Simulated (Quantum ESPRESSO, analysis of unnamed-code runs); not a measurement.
# Vibrations at H_S in Al2ZnS4 (Fd-3m) from displaced atoms (Quantum ESPRESSO), part 2 of 2

Aim: the highest vibrational modes at H_S in Al2ZnS4 (Fd-3m), charge +1, from forces under small displacements. Model: a cell of 56 host atoms with 1 S taken out and 1 H put in.

Quantum ESPRESSO 7.5; Quantum ESPRESSO plane-wave DFT, PBEsol, GBRV 1.5 PBEsol potentials; relaxation and finite-displacement force constants of a defect supercell.

So far: Starting point; Relaxation.

## Step 2: Relaxation (continued)

Level of this step: Quantum ESPRESSO plane-wave DFT, PBEsol, GBRV 1.5 PBEsol potentials; relaxation of all atoms of a defect supercell at fixed charge in a uniform background (Quantum ESPRESSO).

The steps of the relaxation (22 of 44):

```
step  energy less that of the first step (eV)
   0                                   0.0000
   2                                  -0.3695
   4                                  -0.4621
   6                                  -0.4773
   8                                  -0.4866
  10                                  -0.4924
  12                                  -0.5013
  14                                  -0.5142
  16                                  -0.5421
  18                                  -0.5709
  20                                  -0.6154
  23                                  -0.7163
  25                                  -0.7482
  27                                  -0.7725
  29                                  -0.7818
  31                                  -0.7908
  33                                  -0.7935
  35                                  -0.7948
  37                                  -0.7954
  39                                  -0.7959
  41                                  -0.7961
  43                                  -0.7964
```

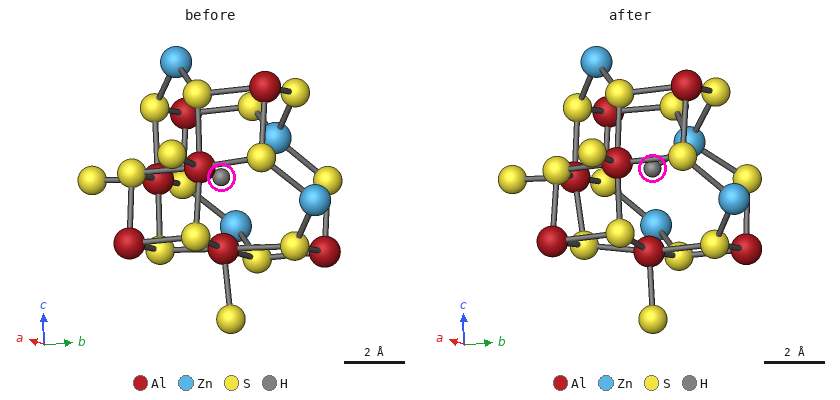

Before and after: the atoms that start within 5 Å of the centre. H26, which moves most, is ringed if it is among them.

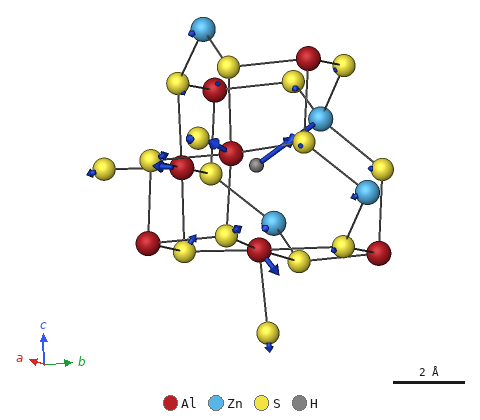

Displacements in the relaxation near the centre, exaggerated; the longest in the cell stands for 0.43 Å.

The atoms that moved most (Å):

```
atom      dx      dy      dz  length
 H26  -0.246   0.244   0.250   0.427
Zn18   0.252  -0.167  -0.207   0.366
Al12   0.240  -0.068   0.069   0.258
 Al1  -0.018  -0.219   0.028   0.222
 Al6  -0.069   0.109  -0.166   0.211
 S33  -0.020   0.061   0.090   0.110
 S51  -0.065   0.072   0.040   0.105
 S56  -0.066   0.060   0.053   0.103
```

First to last step the energy falls by 0.796 eV; the largest move, 0.43 Å, is that of H26.

## Step 3: Displaced atoms

Forces at +u and −u give one row of force constants by a central difference; the threshold is tighter, since small differences of forces are read.

5 atoms, the light atom and those nearest to it (Al1, Al6, Al12, Zn18 and H26) are moved by ±0.015 Å along x, y and z, one at a time: 30 runs. The first:

File pw.in:

```
&CONTROL
  calculation = 'scf'
  prefix = 'pwscf'
  outdir = './tmp'
  pseudo_dir = './pseudo'
  tprnfor = .true.
  disk_io = 'low'
/
&SYSTEM
  ibrav = 0
  A = 9.97230979
  nat = 56
  ntyp = 4
  ecutwfc = 45
  ecutrho = 360
  nbnd = 205
  occupations = 'smearing'
  smearing = 'fd'
  degauss = 0.00073499
  tot_charge = 1
  nosym = .true.
/
&ELECTRONS
  conv_thr = 1d-09
  electron_maxstep = 100
  mixing_beta = 0.5
  startingpot = 'file'
  startingwfc = 'file'
/
ATOMIC_SPECIES
Al    26.9815 al_pbesol_v1.uspp.F.UPF
Zn    65.3800 zn_pbesol_v1.uspp.F.UPF
S     32.0600 s_pbesol_v1.4.uspp.F.UPF
H      1.0080 h_pbesol_v1.4.uspp.F.UPF
CELL_PARAMETERS alat
   1.0000000001    0.0000000000    0.0000000000
   0.0000000000    1.0000000001    0.0000000000
   0.0000000000    0.0000000000    1.0000000001
ATOMIC_POSITIONS alat
Al     0.3746763574    0.3552881533    0.6257406898
Al     0.3730429346    0.8756447531    0.1217295865
[... 3 atom lines left out ...]
Al     0.3732833852    0.6258596532    0.3548898015
[... 5 atom lines left out ...]
Al     0.6429438829    0.6261938073    0.6258942822
[... 5 atom lines left out ...]
Zn     0.2662201974    0.7337731924    0.7335889152
[... 7 atom lines left out ...]
H      0.3646037346    0.6379349682    0.6381882888
[... 24 atom lines left out ...]
S      0.6083346100    0.3908278478    0.6190225868
[... 4 atom lines left out ...]
S      0.6083720218    0.6192217767    0.3905091348
K_POINTS gamma
```

Launch:

```console
> OMP_NUM_THREADS=1 mpirun -n 4 pw.x -in pw.in > pw.out
```

What it wrote:

```text
[shortened: banners, details of potentials and solvers, and blank lines are left out]
[banner, memory and clock lines left out]
     gamma-point specific algorithms are used
     one sub-group per band group will be used
     bravais-lattice index     =            0
     lattice parameter (alat)  =      18.8449  a.u.
     unit-cell volume          =    6692.4307 (a.u.)^3
     number of atoms/cell      =           56
     number of atomic types    =            4
     number of electrons       =       394.00
     number of Kohn-Sham states=          205
     kinetic-energy cutoff     =      45.0000  Ry
     charge density cutoff     =     360.0000  Ry
     scf convergence threshold =      1.0E-09
     mixing beta               =       0.5000
     number of iterations used =            8  plain     mixing
     Exchange-correlation= SLA  PW   PSX  PSC
                           (   1   4  10   8   0   0   0)
     crystal axes: (cart. coord. in units of alat)
[...]
Smooth grid:   136497 G-vectors     FFT dimensions: (  81,  81,  81)
     The initial density is read from file :
     ./tmp/pwscf.save/charge-density
     Self-consistent Calculation
     iteration #  1     ecut=    45.00 Ry     beta= 0.50
     total energy              =   -4546.66067998 Ry
     estimated scf accuracy    <       0.00089570 Ry
     iteration #  2     ecut=    45.00 Ry     beta= 0.50
[...]
total energy              =   -4546.66099009 Ry
     estimated scf accuracy    <          2.4E-09 Ry
     iteration # 10     ecut=    45.00 Ry     beta= 0.50
[...]
k = 0.0000 0.0000 0.0000 ( 17025 PWs)   bands (ev):
[...]
the Fermi energy is     8.1553 ev
!    total energy              =   -4546.66099009 Ry
     estimated scf accuracy    <          1.7E-10 Ry
[...]
convergence has been achieved in  10 iterations
     Forces acting on atoms (cartesian axes, Ry/au):
     atom    1 type  1   force =    -0.00595650   -0.00039292    0.00063586
[...]
Total force =     0.007433     Total SCF correction =     0.000053
```

Force on H26 when it is itself moved (eV/Å):

```
move       Fx       Fy       Fz
  −x   0.0283  -0.0331  -0.0356
  +x  -0.0515   0.0171   0.0143
  −y  -0.0364   0.0314   0.0137
  +y   0.0138  -0.0465  -0.0349
  −z  -0.0362   0.0164   0.0285
  +z   0.0137  -0.0322  -0.0490
```

## Step 4: The modes

The force constants among the moved atoms are symmetrised, corrected on the diagonal by the sum over all atoms, weighted by the masses and diagonalised.

Frequencies (cm⁻¹): 127, 134, 135, 258, 263, 286, 299, 312, 312, 346, 346, 371, 515, 519, 1272.

The highest, neighbours within 1.3 cm⁻¹ together:

```
mode (cm⁻¹)  modes   mostly on  share
       1272      1         H26   0.99
        519      1         H26   0.96
        515      1         H26   0.96
        371      1  3 Al atoms   1.00
        346      2  3 Al atoms   1.00
        312      2  3 Al atoms   1.00
        299      1  3 Al atoms   1.00
        286      1  3 Al atoms   1.00
```

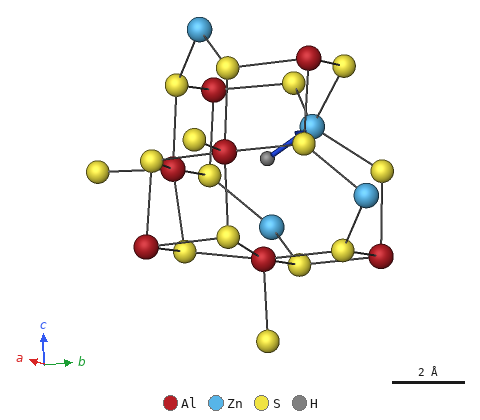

Displacements in the mode at 1272 cm⁻¹; arrows are exaggerated.

With one mass changed (modes that lie mostly on that atom and can be followed):

```
atom  new mass (u)  mode (cm⁻¹)  with the new mass (cm⁻¹)  old over new
 H26         2.014         1272                       906         1.404
 H26         2.014          519                       378         1.373
 H26         2.014          516                       376         1.369
```

## Step 5: What came out

* atoms displaced: 5
* highest modes: 1272, 519, 515, 371 cm⁻¹
* highest mode lies on: H26, share 0.99

What this shows: The highest mode lies at 1272 cm⁻¹, with a share of 0.99 on H26. In the relaxed cell the nearest neighbours of H26 are Zn18 at 1.67 Å, Al12 at 2.78 Å and Al1 at 2.82 Å. A mass of 2.01 u on H26 moves the 1272 cm⁻¹ mode to 906 cm⁻¹, a ratio of 1.404 against 1.414 for the atom alone on a fixed wall. The host's spectrum isn't part of this session; modes inside it are discrete here only because the other atoms are held. Limits: harmonic modes at zero temperature, one cell at the zone centre, and PBEsol's own bond lengths, which move frequencies by a few per cent; hydrogen in a bridge or a short hydrogen bond is strongly anharmonic, and modes on the outer displaced atoms depend on the cut.

[Logs are printed without paths, hosts, clocks, repeated set-up lines and the standing remarks that a program may print on its own settings, such as how far it seeks lower states.]

[Hosts, paths, dates, database ids (printed as entryN), source tags and the programs' standing remarks are cut or masked in the printed files.]
